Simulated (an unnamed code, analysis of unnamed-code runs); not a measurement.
# SrAl2S4 (Cccm), nudged elastic band: H turning about S (q = +1)

Aim: the barrier of one jump in SrAl2S4 (Cccm) at charge +1: H turning about S. The model is a cell of 56 host atoms with 1 H put in; H is the atom that moves.

Program: the unnamed code. Level of theory: plane-wave PAW DFT, PBEsol; nudged elastic band between two relaxed defect structures at fixed charge in a uniform background. Results are calculated unless marked as measured.

## Step 1: Starting point

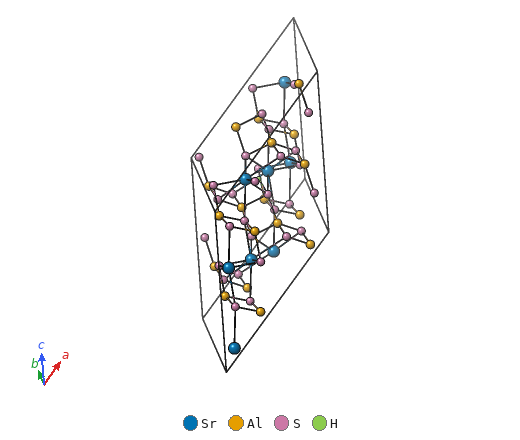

The cell as given, slightly off an axis (strontium blue, aluminium orange, sulfur pink, hydrogen green). H lies hidden behind other atoms in this view. Some periodic images of atoms are drawn too.

The cell holds 57 atoms: 8 Sr, 16 Al, 32 S and 1 H. Cell: a = 14.695 Å, b = 11.978 Å, c = 11.937 Å, α = 75.8°, β = 52.2°, γ = 52.0°. It derives from SrAl2S4 (space group Cccm). Nearest the centre at fractional (0.264, 0.736, 0.619): S26 at 0.61 Å, H57 at 1.20 Å, Al10 at 1.73 Å, Al13 at 2.45 Å, Sr6 at 3.00 Å, Sr2 at 3.00 Å, S30 at 3.07 Å, S29 at 3.17 Å. The cell carries charge +1.

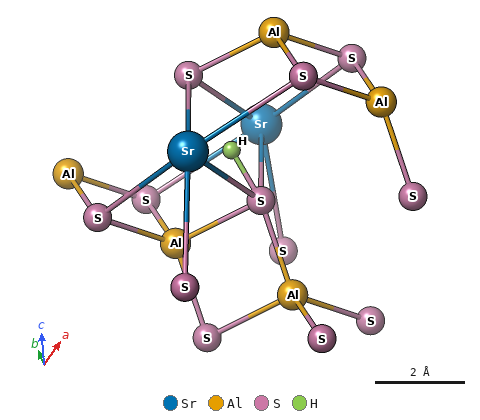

The atoms within 5 Å of the centre.

The cell's shortest repeat is 11.8 Å.

## Step 2: Relaxation of the start point, charge +1

A barrier is counted from a minimum, so both ends are relaxed first. Small random displacements break the symmetry of the ideal sites, so that the defect can distort if it gains by it. The charge of +1 is set by the electron count, and a uniform background keeps the cell neutral.

The input, qp1.start/input.yaml:

```yaml
crystal:
  lattice:
    - [0.0, 10.36681709, 10.41477452]
    - [5.91708563, 0.0, 10.41477452]
    - [5.91708563, 10.36681709, 0.0]
  atoms:
    - { symbol: Sr, position: [0.375, 0.875, 0.125] }
    - { symbol: Sr, position: [0.375, 0.875, 0.625] }
    - { symbol: Sr, position: [0.875, 0.375, 0.125] }
    - { symbol: Sr, position: [0.875, 0.375, 0.625] }
    - { symbol: Sr, position: [0.125, 0.625, 0.375] }
    - { symbol: Sr, position: [0.125, 0.625, 0.875] }
    - { symbol: Sr, position: [0.625, 0.125, 0.375] }
    - { symbol: Sr, position: [0.625, 0.125, 0.875] }
    - { symbol: Al, position: [0.11860939, 0.88139061, 0.11981368] }
    - { symbol: Al, position: [0.11860939, 0.88139061, 0.61981368] }
    - { symbol: Al, position: [0.61860939, 0.38139061, 0.11981368] }
    - { symbol: Al, position: [0.61860939, 0.38139061, 0.61981368] }
    - { symbol: Al, position: [0.38139061, 0.61860939, 0.38018632] }
    - { symbol: Al, position: [0.38139061, 0.61860939, 0.88018632] }
    - { symbol: Al, position: [0.88139061, 0.11860939, 0.38018632] }
    - { symbol: Al, position: [0.88139061, 0.11860939, 0.88018632] }
    - { symbol: Al, position: [0.36981368, 0.13018632, 0.36860939] }
    - { symbol: Al, position: [0.36981368, 0.13018632, 0.86860939] }
    - { symbol: Al, position: [0.86981368, 0.63018632, 0.36860939] }
    - { symbol: Al, position: [0.86981368, 0.63018632, 0.86860939] }
    - { symbol: Al, position: [0.13018632, 0.36981368, 0.13139061] }
    - { symbol: Al, position: [0.13018632, 0.36981368, 0.63139061] }
    - { symbol: Al, position: [0.63018632, 0.86981368, 0.13139061] }
    - { symbol: Al, position: [0.63018632, 0.86981368, 0.63139061] }
    - { symbol: S, position: [0.32363615, 0.67636385, 0.09106717] }
    - { symbol: S, position: [0.32363615, 0.67636385, 0.59106717] }
    - { symbol: S, position: [0.82363615, 0.17636385, 0.09106717] }
    - { symbol: S, position: [0.82363615, 0.17636385, 0.59106717] }
    - { symbol: S, position: [0.17636385, 0.82363615, 0.40893283] }
    - { symbol: S, position: [0.17636385, 0.82363615, 0.90893283] }
    - { symbol: S, position: [0.67636385, 0.32363615, 0.40893283] }
    - { symbol: S, position: [0.67636385, 0.32363615, 0.90893283] }
    - { symbol: S, position: [0.34106717, 0.15893283, 0.07363615] }
    - { symbol: S, position: [0.34106717, 0.15893283, 0.57363615] }
    - { symbol: S, position: [0.84106717, 0.65893283, 0.07363615] }
    - { symbol: S, position: [0.84106717, 0.65893283, 0.57363615] }
    - { symbol: S, position: [0.15893283, 0.34106717, 0.42636385] }
    - { symbol: S, position: [0.15893283, 0.34106717, 0.92636385] }
    - { symbol: S, position: [0.65893283, 0.84106717, 0.42636385] }
    - { symbol: S, position: [0.65893283, 0.84106717, 0.92636385] }
    - { symbol: S, position: [0.41743096, 0.91743096, 0.33256904] }
    - { symbol: S, position: [0.41743096, 0.91743096, 0.83256904] }
    - { symbol: S, position: [0.91743096, 0.41743096, 0.33256904] }
    - { symbol: S, position: [0.91743096, 0.41743096, 0.83256904] }
    - { symbol: S, position: [0.08256904, 0.08256904, 0.16743096] }
    - { symbol: S, position: [0.08256904, 0.08256904, 0.66743096] }
    - { symbol: S, position: [0.58256904, 0.58256904, 0.16743096] }
    - { symbol: S, position: [0.58256904, 0.58256904, 0.66743096] }
    - { symbol: S, position: [0.08256904, 0.58256904, 0.16743096] }
    - { symbol: S, position: [0.08256904, 0.58256904, 0.66743096] }
    - { symbol: S, position: [0.58256904, 0.08256904, 0.16743096] }
    - { symbol: S, position: [0.58256904, 0.08256904, 0.66743096] }
    - { symbol: S, position: [0.41743096, 0.41743096, 0.33256904] }
    - { symbol: S, position: [0.41743096, 0.41743096, 0.83256904] }
    - { symbol: S, position: [0.91743096, 0.91743096, 0.33256904] }
    - { symbol: S, position: [0.91743096, 0.91743096, 0.83256904] }
    - { symbol: H, position: [0.263698, 0.736302, 0.719442] }
total_charge: 1
basis:
  ecutwfc: 420
  xc_grid: 2
hamiltonian:
  xc: pbesol
kpoints:
  mp_grid: { grid: [1, 1, 1], shift: [0.25, 0.25, 0.25] }
scf:
  occupations: { method: fixed }
  max_iter: 120
output:
  forces: true
relax:
  f_tol: 0.02
  max_steps: 70
  random_displacement: { amplitude: 0.03, seed: 7009 }
```

Run with:

```bash
> dft run input.yaml --threads 4 --pin off --max-ram 7536MiB --backend cpu --events-out ev --progress --plain --runs-dir out
```

Numbers of over 12 decimals in the logs are rounded to 6 here.

The program printed:

```text
[... repeated set-up lines and file paths are left out, and long positions are rounded to six places ...]
The last accepted step is kept in <dir> (removed where the run ends without a failure and the disk answers)
Engine: dft, aarch64-unknown-linux-gnu
Pseudopotentials: kind: paw
Pseudopotential: Sr, paw, valence charge 10, recommended cutoff 420 eV (normal), Sr.paw
Pseudopotential: Al, paw, valence charge 3, recommended cutoff 420 eV (normal), Al.paw
Pseudopotential: S, paw, valence charge 6, recommended cutoff 420 eV (normal), S.paw
Pseudopotential: H, paw, valence charge 1, recommended cutoff 420 eV (normal), H.paw
Functional definition: PBEsol
  exchange = pbesol_x
  correlation = pbesol_c
Crystal: 57 atoms, lattice volume = 1277.713 Å³
Basis set: ecut = 420 eV, 24919 PW (Γ), exchange–correlation on 200×162×160 points (8 copies of the dense FFT grid, shifted against one another)
Bands: 217, of which v1, the nominal top of the filled ones, is band 160 counted from 1 (159 counted from 0)
Symmetry: 1 space group operations
k-points: 1
Non-local potential: Sr, projectors of the file, l = 0: 3, l = 1: 2, l = 2: 2
Non-local potential: Al, projectors of the file, l = 0: 2, l = 1: 2, l = 2: 1
Non-local potential: S, projectors of the file, l = 0: 2, l = 1: 2, l = 2: 2
Non-local potential: H, projectors of the file, l = 0: 2, l = 1: 1
PAW form: soft (Blöchl's): semilocal exchange-correlation on the pseudo side does not see the compensation charge
PAW frozen core: Sr, regenerated for the run's functional, and the local potential with it (the file was generated under x = pbe(κ = 0.804, μ = 0.219515), c = pbe(β = 0.066725))
PAW frozen core: Al, regenerated for the run's functional, and the local potential with it (the file was generated under x = pbe(κ = 0.804, μ = 0.219515), c = pbe(β = 0.066725))
PAW frozen core: S, regenerated for the run's functional, and the local potential with it (the file was generated under x = pbe(κ = 0.804, μ = 0.219515), c = pbe(β = 0.066725))
PAW one-centre angular grid: Sr, 110 points (default); XC on 64 Gauss nodes
PAW one-centre angular grid: Al, 110 points (default); XC on 64 Gauss nodes
PAW one-centre angular grid: S, 110 points (default); XC on 64 Gauss nodes
PAW one-centre angular grid: H, 110 points (default); XC on 64 Gauss nodes
Initial density: superposition of atomic densities (neutral atoms scaled as one to the charged cell's electrons: chi_scale 0, normalization atom), corrected by the library's trained network
Initial wavefunctions: pseudopotential atomic-orbital guess
Functional: x = pbesol(κ = 0.804, μ = 0.123457), c = pbesol(β = 0.046)
SCF iter   1: F=—  HF=-64749.145633 eV  |F-HF|=—  |Δ(HF+E_count)|=         —  Δρ=3.90e-3  dr2=4.49e-1  ethr=1.77e-3  ⟨swp⟩=9.0  Hψ=774  notcnv=0  defer=54
preconditioner: auto → Resta (q_TF=auto, 2.166 Å⁻¹)  ε∞=3.4  [insulator: Δε(μ)=2.674 eV  Ē_g=11.619 eV  n_scr=192 (ndim 8)  ℏωp=18.1 eV  f_vac=0.036  ε∞_Penn≈3.4]
SCF iter   2: F=—  HF=-64749.035271 eV  |F-HF|=—  |Δ(HF+E_count)|=   1.10e-1  Δρ=1.77e-3  dr2=8.73e-2  ethr=1.40e-4  ⟨swp⟩=3.0  Hψ=326  notcnv=0  defer=55
SCF iter   3: F=—  HF=-64749.011029 eV  |F-HF|=—  |Δ(HF+E_count)|=   2.42e-2  Δρ=4.92e-4  dr2=4.60e-3  ethr=2.73e-5  ⟨swp⟩=6.0  Hψ=329  notcnv=0  defer=44
automatic band count: iteration 3 solves 206 bands in place of 217: the levels show a gap, and the empty bands left out lie too high to hold charge; the band table lists the bands solved (type scf.n_extra_bands for more)
SCF iter   4: F=—  HF=-64749.011363 eV  |F-HF|=—  |Δ(HF+E_count)|=   3.34e-4  Δρ=1.18e-4  dr2=3.78e-4  ethr=1.44e-6  ⟨swp⟩=4.0  Hψ=349  notcnv=0  defer=44
SCF iter   5: F=—  HF=-64749.011366 eV  |F-HF|=—  |Δ(HF+E_count)|=   2.69e-6  Δρ=4.19e-5  dr2=4.39e-5  ethr=1.18e-7  ⟨swp⟩=2.0  Hψ=265  notcnv=0  defer=44
SCF iter   6: F=-64749.011378 eV  HF=-64749.011375 eV  |F-HF|=3.39e-6  |Δ(HF+E_count)|=   8.50e-6  Δρ=1.39e-5  dr2=5.13e-6  ethr=3.12e-9  ⟨swp⟩=5.0  Hψ=740  notcnv=0
SCF 1 converged in 6 iterations: F = -64749.011378 eV  dr2 = 5.13e-6
  greatest PAW one-centre occupation: 0.986 electrons in one spin orbital (limit 2), on the Sr atom at site 1 (counted from 0), in its partial waves of l = 0
relax step   1: F+E_penalty+E_count = -64749.01137791 eV  Δ(F+E_penalty+E_count) = +0.000e0 eV  max|allowed force component| = 2.802e0 eV/Å  Δτ_max = 0.0000 Å  (6 SCF iters, dr2 threshold 1.00e-5 eV, accepted)
[... the SCF cycles and remarks between the steps are left out from here to the last step ...]
relax step   2: F+E_penalty+E_count = -64749.72282860 eV  Δ(F+E_penalty+E_count) = -7.115e-1 eV  max|allowed force component| = 1.126e0 eV/Å  Δτ_max = 0.1984 Å  (5 SCF iters, dr2 threshold 1.00e-4 eV, accepted)
relax step   3: F+E_penalty+E_count = -64749.88501627 eV  Δ(F+E_penalty+E_count) = -1.622e-1 eV  max|allowed force component| = 3.539e-1 eV/Å  Δτ_max = 0.1505 Å  (4 SCF iters, dr2 threshold 7.93e-5 eV, accepted)
relax step   4: F+E_penalty+E_count = -64749.91577486 eV  Δ(F+E_penalty+E_count) = -3.076e-2 eV  max|allowed force component| = 2.084e-1 eV/Å  Δτ_max = 0.1166 Å  (5 SCF iters, dr2 threshold 1.24e-5 eV, accepted)
relax step   5: F+E_penalty+E_count = -64749.92700145 eV  Δ(F+E_penalty+E_count) = -1.123e-2 eV  max|allowed force component| = 1.939e-1 eV/Å  Δτ_max = 0.0312 Å  (5 SCF iters, dr2 threshold 4.29e-6 eV, accepted)
relax step   6: F+E_penalty+E_count = -64749.95934681 eV  Δ(F+E_penalty+E_count) = -3.235e-2 eV  max|allowed force component| = 3.070e-1 eV/Å  Δτ_max = 0.1433 Å  (5 SCF iters, dr2 threshold 1.30e-5 eV, accepted)
relax step   7: F+E_penalty+E_count = -64749.98518970 eV  Δ(F+E_penalty+E_count) = -2.584e-2 eV  max|allowed force component| = 3.599e-1 eV/Å  Δτ_max = 0.0938 Å  (4 SCF iters, dr2 threshold 8.16e-5 eV, accepted)
relax step   8: F+E_penalty+E_count = -64750.06378914 eV  Δ(F+E_penalty+E_count) = -7.860e-2 eV  max|allowed force component| = 4.439e-1 eV/Å  Δτ_max = 0.1961 Å  (4 SCF iters, dr2 threshold 1.00e-4 eV, accepted)
relax step   9: F+E_penalty+E_count = -64750.12821711 eV  Δ(F+E_penalty+E_count) = -6.443e-2 eV  max|allowed force component| = 9.799e-1 eV/Å  Δτ_max = 0.1939 Å  (4 SCF iters, dr2 threshold 1.00e-4 eV, accepted)
relax step  10: F+E_penalty+E_count = -64750.23220208 eV  Δ(F+E_penalty+E_count) = -1.040e-1 eV  max|allowed force component| = 4.314e-1 eV/Å  Δτ_max = 0.1949 Å  (4 SCF iters, dr2 threshold 1.00e-4 eV, accepted)
relax step  11: F+E_penalty+E_count = -64750.30774542 eV  Δ(F+E_penalty+E_count) = -7.554e-2 eV  max|allowed force component| = 2.746e-1 eV/Å  Δτ_max = 0.1950 Å  (4 SCF iters, dr2 threshold 3.61e-5 eV, accepted)
relax step  12: F+E_penalty+E_count = -64750.37839105 eV  Δ(F+E_penalty+E_count) = -7.065e-2 eV  max|allowed force component| = 1.362e-1 eV/Å  Δτ_max = 0.2000 Å  (5 SCF iters, dr2 threshold 1.46e-5 eV, accepted)
relax step  13: F+E_penalty+E_count = -64750.39844826 eV  Δ(F+E_penalty+E_count) = -2.006e-2 eV  max|allowed force component| = 1.130e-1 eV/Å  Δτ_max = 0.2000 Å  (5 SCF iters, dr2 threshold 4.56e-6 eV, accepted)
relax step  14: F+E_penalty+E_count = -64750.40082820 eV  Δ(F+E_penalty+E_count) = -2.380e-3 eV  max|allowed force component| = 8.569e-2 eV/Å  Δτ_max = 0.0699 Å  (5 SCF iters, dr2 threshold 3.14e-6 eV, accepted)
relax step  15: F+E_penalty+E_count = -64750.40238890 eV  Δ(F+E_penalty+E_count) = -1.561e-3 eV  max|allowed force component| = 4.212e-2 eV/Å  Δτ_max = 0.0238 Å  (4 SCF iters, dr2 threshold 4.23e-6 eV, accepted)
relax step  16: F+E_penalty+E_count = -64750.40268236 eV  Δ(F+E_penalty+E_count) = -2.935e-4 eV  max|allowed force component| = 8.168e-3 eV/Å  Δτ_max = 0.0131 Å  (4 SCF iters, dr2 threshold 4.29e-7 eV, accepted)
iter 1 solved again at ethr=9.15e-11 eV; its pass at ethr=3.10e-3 eV (dr2=2.93e-7 eV) is discarded
SCF iter   1: F=—  HF=-64750.402675 eV  |F-HF|=—  |Δ(HF+E_count)|=         —  Δρ=3.92e-6  dr2=2.93e-7  ethr=9.15e-11  ⟨swp⟩=1.0  Hψ=436  notcnv=0  defer=37
automatic band count: iteration 1 solves 206 bands in place of 217: the levels show a gap, and the empty bands left out lie too high to hold charge; the band table lists the bands solved (type scf.n_extra_bands for more)
SCF iter   2: F=—  HF=-64750.402682 eV  |F-HF|=—  |Δ(HF+E_count)|=   7.81e-6  Δρ=2.43e-6  dr2=1.19e-7  ethr=9.15e-11  ⟨swp⟩=3.0  Hψ=258  notcnv=0  defer=37
SCF iter   3: F=-64750.402682 eV  HF=-64750.402682 eV  |F-HF|=3.86e-9  |Δ(HF+E_count)|=   7.15e-8  Δρ=5.52e-7  dr2=7.53e-9  ethr=3.13e-11  ⟨swp⟩=4.0  Hψ=682  notcnv=0
SCF 17 converged in 3 iterations: F = -64750.402682 eV  dr2 = 7.53e-9
relax step  17: F+E_penalty+E_count = -64750.40268243 eV  Δ(F+E_penalty+E_count) = -6.672e-8 eV  max|allowed force component| = 8.146e-3 eV/Å  Δτ_max = 0.0000 Å  (3 SCF iters, accepted)
SCF converged after 3 iterations
Free energy (F): -64750.402682 eV
Harris-Foulkes:  -64750.402682 eV  (|F-HF|=3.86e-9)
Internal energy: -64750.402682 eV  (E = F + TS)
E sigma→0 (E₀):  -64750.402682 eV
Fermi energy:    4.392003 eV
--- Per-component energies (eV) ---
  E_band       = -986.352099
  E_kinetic    = 5785.875851
  E_local      = -10273.748377  (includes V_loc(G=0)·N_el)
  E_nonlocal   = 2702.571557
  E_hartree    = 2967.364063
  E_xc         = -5101.652086
  E_vxc        = -4583.299271  (∫ρ·V_xc dr)
  E_paw        = -47127.520051  (= ΣΔE_a)
  E_vpaw       = -552.478379  (= ΣTr[D̂ρ^β])
  E_aug_tail   = -0.001098  (compensation charges beyond the density's cutoff)
  E_ewald      = -13706.655923
  E_core_change = 3.363381  (= ΣΔE_core)
  E_smearing   = -0.000000  (= −TS)
  E_closure    = -0.000000  (closes the sum)
  E_deformation_potential = 12.312432  (in the stress; not in F)
  Σ components = -64750.402682   (vs F -64750.402682, Δ=0.00e0)
--- Forces (eV/Å), atoms counted from 1 ---
  atom   1  Sr    -0.00108562    -0.00041776    -0.00101669
  atom   2  Sr     0.00253201     0.00177398    -0.00174195
  [... 3 atoms left out ...]
  atom   6  Sr     0.00370040     0.00205971     0.00095364
  [... 3 atoms left out ...]
  atom  10  Al    -0.00181900    -0.00247541     0.00277951
  [... 2 atoms left out ...]
  atom  13  Al    -0.00220714    -0.00814544     0.00119369
  [... 12 atoms left out ...]
  atom  26  S     -0.00204914     0.00680416    -0.00534166
  [... 2 atoms left out ...]
  atom  29  S      0.00093736    -0.00048270    -0.00300072
  atom  30  S      0.00127443    -0.00174651     0.00001248
  [... 15 atoms left out ...]
  atom  46  S      0.00385387     0.00025690     0.00069721
  [... 9 atoms left out ...]
  atom  56  S     -0.00064416     0.00171901    -0.00039725
  atom  57  H     -0.00349073    -0.00430487     0.00763282
  max |Σ_I F_I| component: 4.29e-5 eV/Å
--- Relaxed structure (17 steps of the walk, 17 accepted, 0 SCFs on fresh bases) ---
  F+E_penalty+E_count = -64750.40268243 eV   max|allowed force component| = 8.146e-3 eV/Å
  atoms:
    - { symbol: Sr, position: [0.373688, 0.879961, 0.122817] }
    - { symbol: Sr, position: [0.372310, 0.889562, 0.633415] }
    [... 3 atoms left out ...]
    - { symbol: Sr, position: [0.098125, 0.637646, 0.906005] }
    [... 3 atoms left out ...]
    - { symbol: Al, position: [0.105020, 0.892051, 0.623433] }
    [... 2 atoms left out ...]
    - { symbol: Al, position: [0.384963, 0.618797, 0.363631] }
    [... 12 atoms left out ...]
    - { symbol: S, position: [0.341924, 0.686788, 0.566287] }
    [... 2 atoms left out ...]
    - { symbol: S, position: [0.175118, 0.826378, 0.409614] }
    - { symbol: S, position: [0.174885, 0.826278, 0.906758] }
    [... 15 atoms left out ...]
    - { symbol: S, position: [0.081955, 0.081881, 0.669035] }
    [... 9 atoms left out ...]
    - { symbol: S, position: [0.915616, 0.917224, 0.836608] }
    - { symbol: H, position: [0.354946, 0.577257, 0.642334] }
```

Run time: 2.2 min. Hardware: 4 threads of Arm Neoverse V1, shared host; peak memory 1.7 GiB; 8.5 min of CPU time.

The steps of the relaxation:

```
step  energy less that of the first step (eV)  largest force component (eV/Å)
   1                                   0.0000                          2.8017
   2                                  -0.7115                          1.1262
   3                                  -0.8736                          0.3539
   4                                  -0.9044                          0.2084
   5                                  -0.9156                          0.1939
   6                                  -0.9480                          0.3070
   7                                  -0.9738                          0.3599
   8                                  -1.0524                          0.4439
   9                                  -1.1168                          0.9799
  10                                  -1.2208                          0.4314
  11                                  -1.2964                          0.2746
  12                                  -1.3670                          0.1362
  13                                  -1.3871                          0.1130
  14                                  -1.3894                          0.0857
  15                                  -1.3910                          0.0421
  16                                  -1.3913                          0.0082
  17                                  -1.3913                          0.0081
```

The atoms that moved most (Å, from the sites as typed, ahead of the random displacement, the mean shift of all atoms taken out):

```
atom      dx      dy      dz  length
 H57  -1.400   0.148  -0.705   1.574
 S26  -0.087  -0.066   0.300   0.319
 Sr6   0.256   0.044  -0.147   0.299
 Sr2   0.134   0.060   0.124   0.192
 S54  -0.005  -0.169   0.043   0.174
Al13  -0.099  -0.134   0.040   0.171
Al10   0.082  -0.102  -0.030   0.135
 S47  -0.058  -0.082   0.029   0.104
```

Neighbours of H57 at the end:

```
atom  distance (Å)
 S26         1.379
 S54         2.642
 Sr6         2.805
Al12         2.939
Al13         3.028
 S31         3.088
 S30         3.242
Al14         3.266
```

This step gave:

| Quantity | Value |
| --- | --- |
| free energy | -64750.4027 eV |
| r.m.s. move of the farther half of the atoms | 0.03545 Å |
| largest move from the ideal geometry of this structure, a common shift of the far atoms taken out | 1.597 Å |

The relaxation gained 1.391 eV and ended with a largest force component of 0.0081 eV/Å.

(Part 1 of 4 ends here.)

[Logs are printed without paths, hosts, clocks, repeated set-up lines and the standing remarks that a program may print on its own settings, such as how far it seeks lower states.]

[Hosts, paths, dates, database ids (printed as entryN), source tags and the programs' standing remarks are cut or masked in the printed files.]
